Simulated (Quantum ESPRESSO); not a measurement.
# HoN (Fm-3m): the N K absorption edge

Aim: the near-edge shape at the N K edge of HoN (Fm-3m), and what the core hole does to it.

Main program and level: Quantum ESPRESSO 7.5; X-ray absorption near-edge structure, plane-wave PAW PBEsol, one-electron final states by a Lanczos continued fraction, without spin-orbit coupling.

## 1. The structure

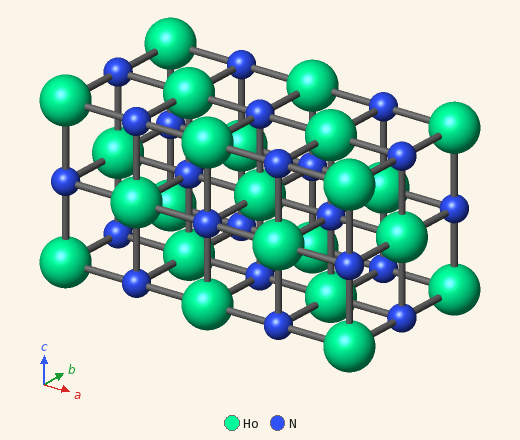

The starting structure, seen from a free direction (holmium green, nitrogen blue). 2×1×1 cells are drawn. This picture shows the conventional cell, with its axes. Some periodic images of atoms are drawn too.

## 2. The field without a hole

A plain self-consistent run shows whether there is a gap, which decides the set-up of the core-hole run.

scf.in reads:

```
&control
   calculation='scf', prefix='x', pseudo_dir='../pp', outdir='tmp', tprnfor=.true.
/
&system
   ibrav=0, nat=2, ntyp=2, nbnd=12
   ecutwfc=46, ecutrho=410
   occupations='smearing', smearing='mv', degauss=0.015
/
&electrons
   conv_thr=2.0e-08, electron_maxstep=120
   mixing_beta=0.5
/
ATOMIC_SPECIES
Ho 1.0 Ho.pbesol-spdn-kjpaw.UPF
N3 1.0 N.pbesol-n-kjpaw.UPF
CELL_PARAMETERS angstrom
  0.00000000 2.43500000 2.43500000
  2.43500000 0.00000000 2.43500000
  2.43500000 2.43500000 0.00000000
ATOMIC_POSITIONS crystal
Ho   0.00000000 0.00000000 0.00000000
N3   0.50000000 0.50000000 0.50000000
K_POINTS automatic
9 9 9 0 0 0
```

Ho.pbesol-spdn-kjpaw.ld1.in reads:

```
&input
   title='Ho', zed=67., rel=1, iswitch=3, dft='PBESOL',
   config='[Xe] 4f10.0 5d1.0 6s1.5 6p0.5'
/
&inputp
   file_pseudopw='Ho.pbesol-spdn-kjpaw.UPF', author='',
   lpaw=.true.,
   pseudotype=3,
   lloc=-1,
   rcloc=2.0,
   which_augfun='PSQ',
   rmatch_augfun_nc=.true.,
   nlcc=.true.,
   new_core_ps=.true.,
   rcore=1.1,
   tm=.true.,
   lgipaw_reconstruction=.true., use_paw_as_gipaw=.true.
/
6
5S  1  0  2.00  0.00  1.20  1.60  0.0
6S  2  0  1.50  0.00  1.20  1.60  0.0
5P  2  1  6.00  0.00  1.20  1.70  0.0
6P  3  1  0.50  0.00  1.20  1.70  0.0
5D  3  2  1.00  0.00  1.20  2.00  0.0
5D  3  2  0.00  2.00  1.20  2.00  0.0
```

N.pbesol-n-kjpaw.ld1.in reads:

```
&input
   title='N', zed=7., rel=1, iswitch=3, dft='PBESOL',
   config='[He] 2s2 2p3'
/
&inputp
   file_pseudopw='N.pbesol-n-kjpaw.UPF', author='',
   lpaw=.true.,
   pseudotype=3,
   lloc=-1,
   rcloc=1.2,
   which_augfun='PSQ',
   rmatch_augfun_nc=.true.,
   nlcc=.true.,
   new_core_ps=.true.,
   rcore=0.7,
   tm=.true.,
   lgipaw_reconstruction=.true., use_paw_as_gipaw=.true.
/
4
2S  1  0  2.00  0.00  1.00  1.30  0.0
2S  1  0  0.00  2.00  1.00  1.30  0.0
2P  2  1  3.00  0.00  0.90  1.35  0.0
2P  2  1  0.00  0.05  0.90  1.35  0.0
```

Run with:

```console
$ OMP_NUM_THREADS=1 mpirun --oversubscribe --bind-to none -np 4 pw.x -nk 4 -in scf.in > scf.out
```

The log of the run:

```text
     [... banner and references ...]
using ibrav=0 with symmetry is DISCOURAGED, use correct ibrav instead

     G-vector sticks info
     --------------------

     Using Slab Decomposition

     bravais-lattice index     =            0
     lattice parameter (alat)  =       6.5075  a.u.
     unit-cell volume          =     194.8604 (a.u.)^3
     number of atoms/cell      =            2
     number of atomic types    =            2
     number of electrons       =        16.00
     number of Kohn-Sham states=           12
     kinetic-energy cutoff     =      46.0000  Ry
     charge density cutoff     =     410.0000  Ry
     scf convergence threshold =      2.0E-08
     mixing beta               =       0.5000
     number of iterations used =            8  plain     mixing
     Exchange-correlation= SLA  PW   PSX  PSC
                           (   1   4  10   8   0   0   0)

     celldm(1)=   6.507480  celldm(2)=   0.000000  celldm(3)=   0.000000
     celldm(4)=   0.000000  celldm(5)=   0.000000  celldm(6)=   0.000000

     crystal axes: (cart. coord. in units of alat)
               a(1) = (   0.000000   0.707107   0.707107 )
               a(2) = (   0.707107   0.000000   0.707107 )
               a(3) = (   0.707107   0.707107   0.000000 )

     reciprocal axes: (cart. coord. in units 2 pi/alat)
               b(1) = ( -0.707107  0.707107  0.707107 )
               b(2) = (  0.707107 -0.707107  0.707107 )
               b(3) = (  0.707107  0.707107 -0.707107 )

     PseudoPot. #1 for Ho:     Pseudo is Projector augmented-wave + core cor, Zval = 11.0

     ../pp/N.pbesol-n-kjpaw.UPF
     Pseudo is Projector augmented-wave + core cor, Zval =  5.0
     Shape of augmentation charge: PSQ
     Using radial grid of 1085 points,  4 beta functions with:
                l(1) =   0
                l(2) =   0
                l(3) =   1
                l(4) =   1
     Q(r) pseudized with 0 coefficients

     atomic species   valence    mass     pseudopotential
     Ho               11.00     1.00000     Ho( 1.00)
     N3                5.00     1.00000     N ( 1.00)

     48 Sym. Ops., with inversion, found

   Cartesian axes

     site n.     atom                  positions (alat units)
         1        Ho     tau(   1) = (   0.0000000   0.0000000   0.0000000  )
         2        N3     tau(   2) = (   0.7071068   0.7071068   0.7071068  )

     number of k points=    35  Marzari-Vanderbilt smearing, width (Ry)=  0.0150
                       cart. coord. in units 2pi/alat
        k(    1) = (   0.0000000   0.0000000   0.0000000), wk =   0.0027435
        k(    2) = (   0.0785674   0.0785674  -0.0785674), wk =   0.0219479
        k(    3) = (   0.1571348   0.1571348  -0.1571348), wk =   0.0219479
        k(    4) = (   0.2357023   0.2357023  -0.2357023), wk =   0.0219479
        k(    5) = (   0.3142697   0.3142697  -0.3142697), wk =   0.0219479
[...]
k(   33) = (  -0.0785674  -0.5499719   0.7071068), wk =   0.0658436
        k(   34) = (  -0.0000000  -0.4714045   0.6285394), wk =   0.0658436
        k(   35) = (  -0.0785674  -0.3928371   0.7071068), wk =   0.0658436

     Dense  grid:    27317 G-vectors     FFT dimensions: (  45,  45,  45)

     Smooth grid:     8099 G-vectors     FFT dimensions: (  30,  30,  30)

     Initial potential from superposition of free atoms

     starting charge      15.9812, renormalised to      16.0000
     Starting wfcs are   17 randomized atomic wfcs
     Checking if some PAW data can be deallocated...

     per-process dynamical memory:    30.9 Mb

     Self-consistent Calculation

     iteration #  1     ecut=    46.00 Ry     beta= 0.50
     Davidson diagonalization with overlap
     ethr =  1.00E-02,  avg # of iterations =  2.0

     total energy              =    -622.42420997 Ry
     estimated scf accuracy    <       0.67352824 Ry

     iteration #  2     ecut=    46.00 Ry     beta= 0.50
[...]
iteration #  7     ecut=    46.00 Ry     beta= 0.50
     Davidson diagonalization with overlap
     ethr =  4.76E-07,  avg # of iterations =  1.8

     WARNING: integrated charge=    16.00004571, expected=    16.00000000

     total energy              =    -622.69170046 Ry
     estimated scf accuracy    <       0.00001299 Ry

     iteration #  8     ecut=    46.00 Ry     beta= 0.50
     Davidson diagonalization with overlap
     ethr =  8.12E-08,  avg # of iterations =  2.9

     WARNING: integrated charge=    15.99998714, expected=    16.00000000

     total energy              =    -622.69170308 Ry
     estimated scf accuracy    <       0.00000027 Ry

     iteration #  9     ecut=    46.00 Ry     beta= 0.50
     Davidson diagonalization with overlap
     ethr =  1.69E-09,  avg # of iterations =  2.8

     WARNING: integrated charge=    15.99999639, expected=    16.00000000

     total energy              =    -622.69170315 Ry
     estimated scf accuracy    <       0.00000009 Ry

     iteration # 10     ecut=    46.00 Ry     beta= 0.50
     Davidson diagonalization with overlap
     ethr =  5.43E-10,  avg # of iterations =  1.7

     End of self-consistent calculation

          k = 0.0000 0.0000 0.0000 (   965 PWs)   bands (ev):

   -34.8694  -9.4091  -9.4091  -9.4091  -0.8238  12.2556  12.2556  12.2556
    15.5152  15.5152  15.5152  16.0060

          k = 0.0786 0.0786-0.0786 (  1001 PWs)   bands (ev):

   -34.8606  -9.5572  -9.4198  -9.4198  -0.5913  11.4242  11.8346  11.8346
    15.5664  15.8382  15.8382  16.8119

          k = 0.1571 0.1571-0.1571 (  1001 PWs)   bands (ev):

   -34.8380  -9.9060  -9.4463  -9.4463  -0.0123   9.9664  11.0339  11.0339
    15.8354  16.6941  16.6941  18.3222

          k = 0.2357 0.2357-0.2357 (  1026 PWs)   bands (ev):

   -34.8123 -10.2669  -9.4763  -9.4763   0.6493   8.6898  10.3519  10.3519
    16.6048  17.8913  17.8913  19.4721

          k = 0.3143 0.3143-0.3143 (  1026 PWs)   bands (ev):

   -34.7954 -10.4860  -9.4956  -9.4956   1.0997   7.9367   9.9801   9.9801
    17.8024  18.9484  18.9484  19.3346

          k = 0.1571 0.0000-0.0000 (  1006 PWs)   bands (ev):

[...]
k =-0.2357-0.3928 0.3928 (  1031 PWs)   bands (ev):

[...]
k =-0.1571-0.3143 0.3143 (  1030 PWs)   bands (ev):

[...]
k =-0.0786-0.2357 0.2357 (  1018 PWs)   bands (ev):

[...]
k =-0.0000-0.1571 0.1571 (  1005 PWs)   bands (ev):

[...]
k =-0.1571-0.4714 0.4714 (  1032 PWs)   bands (ev):

[...]
k = 0.3143 0.1571-0.0000 (  1022 PWs)   bands (ev):

[...]
k = 0.3928 0.2357-0.0786 (  1026 PWs)   bands (ev):

[...]
k = 0.4714 0.1571-0.0000 (  1032 PWs)   bands (ev):

[...]
k = 0.0000-0.3143 0.4714 (  1032 PWs)   bands (ev):

[...]
k =-0.0786-0.5500 0.7071 (  1037 PWs)   bands (ev):

   -34.7710 -10.2099  -9.7967  -9.7520   0.0089  10.4989  11.0525  11.1549
    13.7341  19.3229  19.9274  20.9668

          k =-0.0000-0.4714 0.6285 (  1022 PWs)   bands (ev):

   -34.7689 -10.1295  -9.9540  -9.7302   0.1956  10.1508  10.7075  10.9117
    14.7902  18.2155  20.3133  20.7046

          k =-0.0786-0.3928 0.7071 (  1032 PWs)   bands (ev):

   -34.7699 -10.0979  -9.9549  -9.7629   0.3127   9.8437  10.6549  10.7536
    15.8285  17.0679  20.1981  20.7941

     the Fermi energy is    12.1608 ev

!    total energy              =    -622.69170314 Ry
     total all-electron energy =    -25333.922125 Ry
     estimated scf accuracy    <       0.00000002 Ry
     smearing contrib. (-TS)   =       0.00033659 Ry
     internal energy E=F+TS    =    -622.69203974 Ry

     The total energy is F=E-TS. E is the sum of the following terms:
     one-electron contribution =      -3.63985208 Ry
     hartree contribution      =      11.94928866 Ry
     xc contribution           =     -63.59909337 Ry
     ewald contribution        =     -85.76153174 Ry
     one-center paw contrib.   =    -481.64085121 Ry

     convergence has been achieved in  10 iterations

     Forces acting on atoms (cartesian axes, Ry/au):

     atom    1 type  1   force =    -0.00000000    0.00000000   -0.00000000
     atom    2 type  2   force =    -0.00000000    0.00000000    0.00000000

     Total force =     0.000000     Total SCF correction =     0.000000

     XML data file, charge density, pseudopotentials, collected wavefunctions

=------------------------------------------------------------------------------=
   JOB DONE.
=------------------------------------------------------------------------------=
```

The job ended after 3.5 s (4 MPI ranks of Intel Xeon 6975P-C (Granite Rapids), shared host; peak memory 0.08 GiB).

Absorbing atoms carry a label of their own (element plus a letter or digit), as the spectrum program needs them as separate species.

The mesh shows no gap, so the system is treated as a metal and the core electron is put at the Fermi level (neutral cell).

## 3. Spectrum without a core hole, N atom 2

This cheap baseline ignores the attraction of the hole: it shows the absorber's empty states as they are in the ground state.

The absorber has 6 Ho at 2.44 Å (octahedral, site symmetry m-3m).

xspectra.in reads:

```
&input_xspectra
   calculation='xanes_dipole', edge='K'
   prefix='x', outdir='tmp', xiabs=2, xe0=12.1608
   xonly_plot=.false., x_save_file='xanes.sav'
   xniter=3000, xcheck_conv=20, xerror=0.005
   xcoordcrys=.false., xepsilon(1)=1, xepsilon(2)=0, xepsilon(3)=0
/
&plot
   xnepoint=413, xemin=-10, xemax=45, terminator=.true., cut_occ_states=.true.
   xgamma=0.4
/
&pseudos
   filecore='../N.wfc'
/
&cut_occ
   cut_desmooth=0.1, cut_stepl=0.05, cut_stepu=0.05, cut_ierror=1e-5
/
10 10 10 0 0 0
```

Run with:

```console
$ OMP_NUM_THREADS=1 mpirun --oversubscribe --bind-to none -np 4 xspectra.x -nk 4 -in xspectra.in > xspectra.out
```

The log of the run:

```text
     [... banner and references ...]
Reading input_file

     calculation: xanes_dipole

     xepsilon  [cartesian coordinates]:   1.000000   0.000000   0.000000

     xonly_plot: FALSE
        => complete calculation: Lanczos + spectrum plot

     filecore (core-wavefunction file): ../N.wfc

     main plot parameters:
        cut_occ_states: TRUE
        gamma_mode:  constant
        -> using xgamma [eV]:  0.40
        xemin [eV]: -10.00
        xemax [eV]:  45.00
        xnepoint:  413
        xe0 [eV]:  12.160800 (energy zero read in input file)

[...]
Results of STEP 1 successfully written in x_save_file
     x_save_file name:
     ->  xanes.sav
     x_save_file version:  2

     ... End STEP 1 ...

     ... Begin STEP 2 ...

     The spectrum is calculated using the following parameters:
        xe0 [eV]:   12.1608
        the occupied states are elimintate from the spectrum
        xemin [eV]: -10.00
        xemax [eV]:  45.00
        xnepoint:  413
        constant broadening parameter [eV]:    0.400
        Core level energy [eV]:  -409.9
         (from electron binding energy of neutral atoms in X-ray data booklet)

     Cross-section successfully written in xanes.dat

     ... End STEP 2 ...

                                END JOB XSpectra
```

Run time: 15 s. Hardware: 4 MPI ranks; peak memory 0.12 GiB.

The N K spectrum, N atom 2, no core hole (energy from the energy zero of the input (xe0, at the border of filled and empty states); intensity scaled to a mean of 1 over the first 20 eV; the points at xe0, where the cut of filled states can leave a spike, are interpolated):

| E (eV) | intensity |
| --- | --- |
| -2.0 | 0.03 |
| -0.5 | 0.07 |
| 1.0 | 0.23 |
| 2.5 | 0.55 |
| 4.0 | 0.87 |
| 5.5 | 1.42 |
| 7.0 | 1.68 |
| 8.5 | 1.22 |
| 10.0 | 1.62 |
| 11.5 | 2.03 |
| 13.0 | 1.37 |
| 14.5 | 0.68 |
| 16.0 | 0.68 |
| 17.5 | 0.35 |
| 19.0 | 0.19 |
| 20.5 | 0.57 |
| 22.0 | 0.45 |
| 23.5 | 0.98 |
| 25.0 | 1.49 |
| 26.5 | 1.49 |
| 28.0 | 0.68 |
| 29.5 | 0.58 |
| 31.0 | 0.59 |

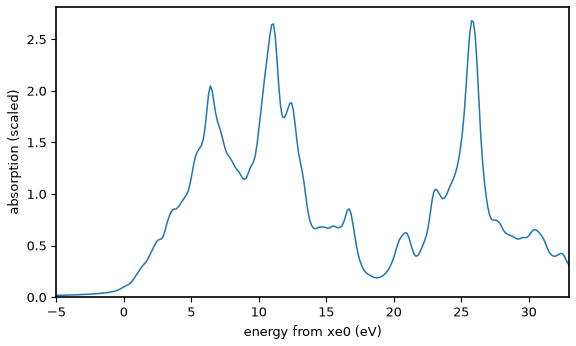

The N K edge, N atom 2, no core hole: main maxima at 6.4, 11.1 and 12.4 eV.

Main maxima below 24 eV (height): 6.4 eV (2.05), 11.1 eV (2.65), 12.4 eV (1.89), 16.7 eV (0.86), 20.8 eV (0.62) and 23.1 eV (1.05). A K edge sees empty p states on the absorber.

## 4. Another broadening

The final state's lifetime shortens with energy, so measured features broaden above the edge; the saved Lanczos coefficients are redrawn with a width that grows.

xspectra_plot.in reads:

```
&input_xspectra
   calculation='xanes_dipole', edge='K'
   prefix='x', outdir='tmp', xiabs=2, xe0=12.1608
   xonly_plot=.true., x_save_file='xanes.sav'
   xniter=3000, xcheck_conv=20, xerror=0.005
   xcoordcrys=.false., xepsilon(1)=1, xepsilon(2)=0, xepsilon(3)=0
/
&plot
   xnepoint=413, xemin=-10, xemax=45, terminator=.true., cut_occ_states=.true.
   gamma_mode='variable', gamma_energy(1)=4, gamma_energy(2)=25, gamma_value(1)=0.3, gamma_value(2)=2.5
/
&pseudos
   filecore='../N.wfc'
/
&cut_occ
   cut_desmooth=0.1, cut_stepl=0.05, cut_stepu=0.05, cut_ierror=1e-5
/
10 10 10 0 0 0
```

Run with:

```console
$ OMP_NUM_THREADS=1 xspectra.x -in xspectra_plot.in > xspectra_plot.out
```

The log of the run:

```text
     [... banner and references ...]
Reading input_file
     -------------------------------------------------------------------------

     calculation: xanes_dipole

     xonly_plot: TRUE
        => only the spectrum plot

     main plot parameters:
        cut_occ_states: TRUE
        gamma_mode:  variable
        -> first, constant up to point ( 4.00, 0.30) [eV]
        -> then, linear up to point (25.00, 2.50) [eV]
        -> finally, constant up to xemax
        xemin [eV]: -10.00
        xemax [eV]:  45.00
        xnepoint:  413
[...]
xemin [eV]: -10.00
        xemax [eV]:  45.00
        xnepoint:  413
        energy-dependent broadening parameter:
         -> first, constant up to point ( 4.00, 0.30) [eV]
         -> then, linear up to point (25.00, 2.50) [eV]
         -> finally, constant up to xemax
        Core level energy [eV]:  -409.9
         (from electron binding energy of neutral atoms in X-ray data booklet)

     Cross-section successfully written in xanes.dat

     -------------------------------------------------------------------------
                                END JOB XSpectra
     -------------------------------------------------------------------------
[key lines of the parts left out:]
Fermi level [eV]:  12.4042
```

Run time: 6.4 s. Hardware: 1 MPI rank; peak memory 0.1 GiB.

With a Lorentzian half width 0.3 eV up to 4 eV, rising linearly to 2.5 eV at 25 eV, the maxima are 3.6 eV (0.88), 6.4 eV (1.83) and 11.0 eV (1.89).

## 5. Supercell without a hole, the energy reference

The photon energy needs a difference of total energies, so the cell and mesh of the coming hole run are first run without a hole.

scf.in reads:

```
&control
   calculation='scf', prefix='x', pseudo_dir='../pp', outdir='tmp', tprnfor=.true.
/
&system
   ibrav=0, nat=12, ntyp=2, nbnd=59
   ecutwfc=46, ecutrho=410
   occupations='smearing', smearing='mv', degauss=0.015
/
&electrons
   conv_thr=1.2e-07, electron_maxstep=120
   mixing_beta=0.5
/
ATOMIC_SPECIES
Ho 1.0 Ho.pbesol-spdn-kjpaw.UPF
N 1.0 N.pbesol-n-kjpaw.UPF
CELL_PARAMETERS angstrom
  2.43500000 4.87000000 2.43500000
  4.87000000 -2.43500000 -2.43500000
  -2.43500000 4.87000000 -2.43500000
ATOMIC_POSITIONS crystal
Ho   0.00000000 0.00000000 0.00000000
Ho   0.50000000 0.33333333 0.16666667
Ho   0.00000000 0.66666667 0.33333333
Ho   0.00000000 0.33333333 0.66666667
Ho   0.50000000 0.66666667 0.83333333
Ho   0.50000000 0.00000000 0.50000000
N    0.75000000 0.00000000 0.75000000
N    0.25000000 0.33333333 0.91666667
N    0.75000000 0.66666667 0.08333333
N    0.75000000 0.33333333 0.41666667
N    0.25000000 0.66666667 0.58333333
N    0.25000000 0.00000000 0.25000000
K_POINTS automatic
5 5 5 0 0 0
```

Run with:

```console
$ OMP_NUM_THREADS=1 mpirun --oversubscribe --bind-to none -np 4 pw.x -nk 4 -in scf.in > scf.out
```

The log of the run:

```text
     [... banner and references ...]
[banner, memory and clock lines left out]
Found identity + (  0.5000  0.3333  0.1667) symmetry
     This is a supercell, fractional translations are disabled
     using ibrav=0 with symmetry is DISCOURAGED, use correct ibrav instead

     G-vector sticks info

     bravais-lattice index     =            0
     lattice parameter (alat)  =      11.2713  a.u.
     unit-cell volume          =    1169.1621 (a.u.)^3
[...]
atom    3 type  1   force =     0.00000515   -0.00000000   -0.00000515
[...]
atom   11 type  2   force =     0.00000329   -0.00000196    0.00000098
     atom   12 type  2   force =     0.00000577   -0.00000226    0.00000577

     Total force =     0.000028     Total SCF correction =     0.000134
     SCF correction compared to forces is large: reduce conv_thr to get better values

     XML data file, charge density, pseudopotentials, collected wavefunctions
[key lines of the parts left out:]
!    total energy              =   -3736.14305644 Ry
the Fermi energy is    12.3293 ev
convergence has been achieved in  13 iterations
```

Elapsed: 61 s, on 4 MPI ranks; peak memory 0.33 GiB.

Reference energy: -2068113.323 eV with the cores included.

(Part 1 of 3 ends here.)

[Banner, clock and machine lines of the logs are left out without a mark of their own.]

[Logs are printed without paths, hosts, clocks, repeated set-up lines and the standing remarks that a program may print on its own settings, such as how far it seeks lower states.]

[Hosts, paths, dates, database ids (printed as entryN), source tags and the programs' standing remarks are cut or masked in the printed files.]

[Lists of maxima count a maximum above −3 eV only where it reaches 4 % of the highest in the window and stands out from its surroundings by 2 % of it (1.5 % where it reaches 55 %); shoulders and weaker maxima are passed over, and of the rest the first, up to two pre-edge ones and the few strongest are named.]
